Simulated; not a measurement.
**SrVO3: one candidate structure**

Where does SrVO3 go from the start given, structure reported for this formula (Pm-3m, No. 221)?

Method: DFT PBEsol, scalar-relativistic, plane waves, PAW.

**1. The system as given**

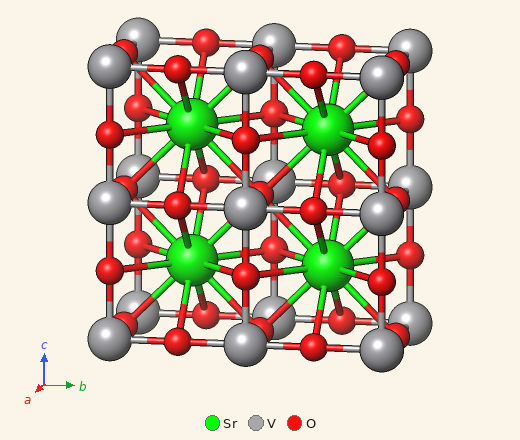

The starting structure, seen slightly off an axis (strontium green, vanadium grey, oxygen red). 1×2×2 cells are drawn. Atoms on the faces are drawn again on the opposite ones.

Structure file:

```cif
data_structure
_symmetry_space_group_name_H-M 'P 1'
_symmetry_Int_Tables_number 1
_cell_length_a 3.8409
_cell_length_b 3.8409
_cell_length_c 3.8409
_cell_angle_alpha 90.000
_cell_angle_beta 90.000
_cell_angle_gamma 90.000
_cell_volume 56.66
loop_
_atom_site_label
_atom_site_type_symbol
_atom_site_fract_x
_atom_site_fract_y
_atom_site_fract_z
_atom_site_occupancy
Sr1 Sr 0.50000 0.50000 0.50000 1
V1 V 0.00000 0.00000 0.00000 1
O1 O 0.50000 0.00000 0.00000 1
O2 O 0.00000 0.50000 0.00000 1
O3 O 0.00000 0.00000 0.50000 1
```

**2. Quick check of gap, pressure and forces**

input.yaml reads:

```yaml
crystal:
  lattice:
    - [3.8409, 0.0, 0.0]
    - [0.0, 3.8409, 0.0]
    - [0.0, 0.0, 3.8409]
  atoms:
    - { symbol: Sr, position: [0.5, 0.5, 0.5] }
    - { symbol: V, position: [0.0, 0.0, 0.0], spin: 2.0 }
    - { symbol: O, position: [0.5, 0.0, 0.0] }
    - { symbol: O, position: [0.0, 0.5, 0.0] }
    - { symbol: O, position: [0.0, 0.0, 0.5] }
basis:
  ecutwfc: 420
kpoints:
  mp_grid: { grid: [6, 6, 6] }
hamiltonian:
  xc: pbesol
scf:
  occupations: { method: gaussian, width: 0.1 }
  lower_state_search: "off"
output:
  forces: true
  stress: true
  eigenvalues: true
  populations: true
magnetization:
  spin_polarized: true
```

Run with:

```console
dft run input.yaml --threads 1 --pin off --max-ram 2560MiB --backend cpu --events-out ev --progress --plain --runs-dir out
```

What it wrote, shortened:

```text
[...]
SCF converged after 19 iterations
Magnetization: 0.4626 μB (20.7313 up, 20.2687 down)
Absolute magnetization: 0.4874 μB (∫|ρ↑−ρ↓|, with the PAW one-centre terms)
Spin contamination: 0.0027 ħ² per cell (⟨S²⟩ above its minimum at these occupations)
Per-site moments (μB) at R_I (Å): [(0.0011038231201913782, 1.1203196547920067), (0.3486000249494315, 0.792185625), (-0.0028149179815771712, 0.792185625), (-0.002814917981577354, 0.792185625), (-0.002814917981577242, 0.792185625)]
Free energy (F): -8066.682991 eV
[...]
E sigma→0 (E₀):  -8066.677775 eV
Entropy (-TS):   -0.010430 eV (-2.086 meV/atom)
Fermi energy:    12.301499 eV
[...]
--- Forces (eV/Å), atoms counted from 1 ---
  atom   1  Sr     0.00000000    -0.00000000     0.00000000
  atom   2  V     -0.00000000     0.00000000    -0.00000000
  atom   3  O      0.00000000    -0.00000000    -0.00000000
  atom   4  O      0.00000000     0.00000000     0.00000000
  atom   5  O      0.00000000    -0.00000000    -0.00000000
[...]
--- Stress (GPa, compression-positive) ---
       -4.323406       0.000000      -0.000000
       -0.000000      -4.323406       0.000000
        0.000000      -0.000000      -4.323406
  P = ⅓ Tr σ = -4.3234 GPa (-43.234 kbar)
--- Band table (eV; the first three rows and the last of 40) ---
  k-point 0 ↑: bands = ["-53.4110", "-27.3581", "-27.3581", "-27.3581", "-21.9776", "-7.3249", "-6.1170", "-6.1170", "-4.0194", "-4.0194", "-4.0194", "7.1363", "7.1363", "7.1363", "9.1009", "9.1009", "9.1009", "9.9668", "9.9668", "9.9668", "11.1682", "11.1682", "11.1682", "13.5486", [...]
--- Löwdin populations: 5 sites ---
  site symbol       q [e]    m [muB]
     0     Sr      8.2604     0.0007
     1      V     11.8566     0.4700
     2      O      6.8486    -0.0049
     3      O      6.8486    -0.0049
     4      O      6.8486    -0.0049
  spilling = 0.008223 (of n_electrons = 41.000000)
```

It took 8.7 s on 1 thread of Intel Xeon at 2.70GHz, shared host; peak memory 0.38 GiB.

Per atom:

| atom | moment in the atom's sphere (μB) | Löwdin electrons |
| --- | --- | --- |
| Sr1 | 0.00 | 8.26 |
| V2 | 0.35 | 11.86 |
| O3 | 0.00 | 6.85 |
| O4 | 0.00 | 6.85 |
| O5 | 0.00 | 6.85 |

The Löwdin counts miss 0.34 of the 41 electrons, which the atomic orbitals do not span, so they are no charges.

The probe gives pressure -4.3 GPa, largest force 0.00 eV/Å, gap on this mesh none (metal). Stress or forces are large, so a loose relaxation on a coarse mesh comes first.

**3. Coarse relaxation**

input.yaml, as its differences from that of step 2:

```diff
@@ -7,3 +7,3 @@
     - { symbol: Sr, position: [0.5, 0.5, 0.5] }
-    - { symbol: V, position: [0.0, 0.0, 0.0], spin: 2.0 }
+    - { symbol: V, position: [0.0, 0.0, 0.0], spin: 0.38 }
     - { symbol: O, position: [0.5, 0.0, 0.0] }
@@ -14,3 +14,3 @@
 kpoints:
-  mp_grid: { grid: [6, 6, 6] }
+  mp_grid: { grid: [4, 4, 4] }
 hamiltonian:
@@ -27 +27,6 @@
   spin_polarized: true
+relax:
+  adjacent_minimum: "off"
+  f_tol: 0.04
+  max_steps: 70
+  cell: { stress_tol: 0.4 }
```

Run with:

```console
dft run input.yaml --threads 1 --pin off --max-ram 2560MiB --backend cpu --events-out ev --progress --plain --runs-dir out
```

What it wrote, shortened:

```text
Warning: RAYON_NUM_THREADS=1 ignored (pool sized by the plan → 1); use --threads N
[...]
Pseudopotentials: kind: paw
Pseudopotential: Sr, paw, valence charge 10, recommended cutoff 420 eV (normal), Sr.paw
Pseudopotential: V, paw, valence charge 13, recommended cutoff 420 eV (normal), V.paw
Pseudopotential: O, paw, valence charge 6, recommended cutoff 420 eV (normal), O.paw
Functional definition: PBEsol
[...]
Crystal: 5 atoms, lattice volume = 56.663 Å³
Basis set: ecut = 420 eV, 1141 PW (Γ), exchange–correlation on 54×54×54 points (8 copies of the dense FFT grid, shifted against one another)
Bands: 26, of which v1, the nominal top of the filled ones, is band 21 counted from 1 (20 counted from 0)
Symmetry: 48 space group operations
Space group: Pm-3m (ITA 221), of the structure as read, at distance tolerance 3.8e-5 Å
[...]
  cell:  # Å, volume = 55.5494 Å³
    - [3.815573685423613, 4.81482486096809e-35, 1.2839532962581572e-34]
    - [4.81482486096809e-35, 3.815573685423613, -2.5679065925163143e-34]
    - [1.2839532962581572e-34, -2.5679065925163143e-34, 3.815573685423613]
  atoms:
    - { symbol: Sr, position: [0.49999999999999994, 0.49999999999999994, 0.49999999999999994] }
    - { symbol: V, position: [3.65623660573169e-37, -9.793490907506478e-38, -1.0446390301467555e-37] }
    - { symbol: O, position: [0.49999999999999994, 3.264496968603498e-38, -3.9173963630920827e-38] }
    - { symbol: O, position: [7.573632968519563e-37, 0.49999999999999994, -3.917396363138856e-38] }
    - { symbol: O, position: [7.573632968533782e-37, -1.305798787681253e-37, 0.49999999999999994] }
--- Löwdin populations: 5 sites ---
  site symbol       q [e]    m [muB]
     0     Sr      8.2557    -0.0018
     1      V     11.8561     0.5884
     2      O      6.8499     0.0110
     3      O      6.8499     0.0110
     4      O      6.8499     0.0110
  spilling = 0.008254 (of n_electrons = 41.000000)
```

It took 14 s on 1 thread of Intel Xeon at 2.70GHz, shared host; peak memory 0.36 GiB.

Step by step:

| step | energy from step 1 (eV/cell) | largest force component (eV/Å) | pressure (GPa) | volume (Å³) |
| --- | --- | --- | --- | --- |
| 1 | 0.0000 | 0.0000 | -3.88 | 56.66 |
| 2 | -0.0173 | 0.0000 | -0.65 | 55.73 |
| 3 | -0.0185 | 0.0000 | 0.02 | 55.55 |
| 4 | -0.0141 | 0.0000 | -0.12 | 55.55 |

Step 1 is the start. Step 4 repeats the geometry before it on a plane-wave basis chosen anew for that cell, so its energy need not be comparable with the rows above.

|  | before | after | change |
| --- | --- | --- | --- |
| a (Å) | 3.841 | 3.816 | -0.7 % |
| b (Å) | 3.841 | 3.816 | -0.7 % |
| c (Å) | 3.841 | 3.816 | -0.7 % |
| volume (Å³/atom) | 11.33 | 11.11 | -2.0 % |
| shortest distance (Å) | 1.920 | 1.908 | -0.7 % |
| space group (0.01 Å) | Pm-3m | Pm-3m | same |

Forces and stress were held to the start's 48 operations: a distortion of lower symmetry was not tested.

Site by site:

| atom | moment in the atom's sphere (μB) | Löwdin electrons |
| --- | --- | --- |
| Sr1 | 0.00 | 8.26 |
| V2 | 0.45 | 11.86 |
| O3 | 0.01 | 6.85 |
| O4 | 0.01 | 6.85 |
| O5 | 0.01 | 6.85 |

The Löwdin counts miss 0.34 of the 41 electrons, which the atomic orbitals do not span, so they are no charges.

**4. The relaxation**

input.yaml reads:

```yaml
crystal:
  lattice:
    - [3.8155736854, 0.0, 0.0]
    - [0.0, 3.8155736854, 0.0]
    - [0.0, 0.0, 3.8155736854]
  atoms:
    - { symbol: Sr, position: [0.5, 0.5, 0.5] }
    - { symbol: V, position: [0.0, 0.0, 0.0], spin: 0.49 }
    - { symbol: O, position: [0.5, 0.0, 0.0] }
    - { symbol: O, position: [0.0, 0.5, 0.0] }
    - { symbol: O, position: [0.0, 0.0, 0.5] }
basis:
  ecutwfc: 420
kpoints:
  mp_grid: { grid: [10, 10, 10] }
hamiltonian:
  xc: pbesol
scf:
  occupations: { method: gaussian, width: 0.1 }
output:
  forces: true
  stress: true
  eigenvalues: true
  populations: true
magnetization:
  spin_polarized: true
relax:
  adjacent_minimum: "off"
  f_tol: 0.01
  max_steps: 80
  cell: { stress_tol: 0.05 }
```

Run with:

```console
dft run input.yaml --threads 1 --pin off --max-ram 2560MiB --backend cpu --events-out ev --progress --plain --runs-dir out
```

What it wrote, shortened:

```text
Warning: RAYON_NUM_THREADS=1 ignored (pool sized by the plan → 1); use --threads N
[...]
[... 5 set-up lines as earlier in the session ...]
[...]
Crystal: 5 atoms, lattice volume = 55.549 Å³
Basis set: ecut = 420 eV, 1045 PW (Γ), exchange–correlation on 54×54×54 points (8 copies of the dense FFT grid, shifted against one another)
Bands: 26, of which v1, the nominal top of the filled ones, is band 21 counted from 1 (20 counted from 0)
[... 2 set-up lines as earlier in the session ...]
[...]
  F+E_penalty+E_count = -8066.71039619 eV   max|allowed force component| = 1.492e-30 eV/Å   (the final SCF, on the basis selected at the relaxed cell)
  cell:  # Å, volume = 55.3276 Å³
    - [3.810487688903275, -2.407412430484045e-34, 4.81482486096809e-35]
    - [-2.407412430484045e-34, 3.810487688903275, 0.0]
    - [4.81482486096809e-35, 0.0, 3.810487688903275]
  atoms:
    - { symbol: Sr, position: [0.5, 0.5, 0.5] }
    - { symbol: V, position: [-2.6289323576863917e-38, 1.643082723950938e-38, -2.464624085932684e-38] }
    - { symbol: O, position: [0.5, -1.0423782369359563e-48, 6.69527559878095e-49] }
    - { symbol: O, position: [3.943398538110027e-38, 0.5, 8.215413620827653e-39] }
    - { symbol: O, position: [3.943398537722877e-38, -1.6430827239240395e-38, 0.5] }
--- Löwdin populations: 5 sites ---
  site symbol       q [e]    m [muB]
     0     Sr      8.2563     0.0001
     1      V     11.8729     0.2688
     2      O      6.8442    -0.0003
     3      O      6.8442    -0.0003
     4      O      6.8442    -0.0003
  spilling = 0.008249 (of n_electrons = 41.000000)
```

Wall time 46 s (1 thread of Intel Xeon at 2.70GHz, shared host); peak memory 0.47 GiB.

Relaxation path:

```
step  E - E(step 1) (eV/cell)  largest force component (eV/Å)  pressure (GPa)  volume (Å³)
   1                   0.0000                          0.0000           -0.82        55.55
   2                  -0.0014                          0.0000           -0.15        55.37
   3                  -0.0016                          0.0000            0.00        55.33
   4                  -0.0006                          0.0000           -0.03        55.33
```

Step 1 is the start. Step 4 repeats the geometry before it on a plane-wave basis chosen anew for that cell, so its energy need not be comparable with the rows above.

|  | before | after | change |
| --- | --- | --- | --- |
| a (Å) | 3.816 | 3.810 | -0.1 % |
| b (Å) | 3.816 | 3.810 | -0.1 % |
| c (Å) | 3.816 | 3.810 | -0.1 % |
| volume (Å³/atom) | 11.11 | 11.07 | -0.4 % |
| shortest distance (Å) | 1.908 | 1.905 | -0.1 % |
| space group (0.01 Å) | Pm-3m | Pm-3m | same |

The run keeps the 48 symmetry operations of the start, so it could not have lowered the symmetry.

Site by site:

| atom | moment in the atom's sphere (μB) | Löwdin electrons |
| --- | --- | --- |
| Sr1 | 0.00 | 8.26 |
| V2 | 0.20 | 11.87 |
| O3 | 0.00 | 6.84 |
| O4 | 0.00 | 6.84 |
| O5 | 0.00 | 6.84 |

The Löwdin counts miss 0.34 of the 41 electrons, which the atomic orbitals do not span, so they are no charges.

[end of part 1 of 2]
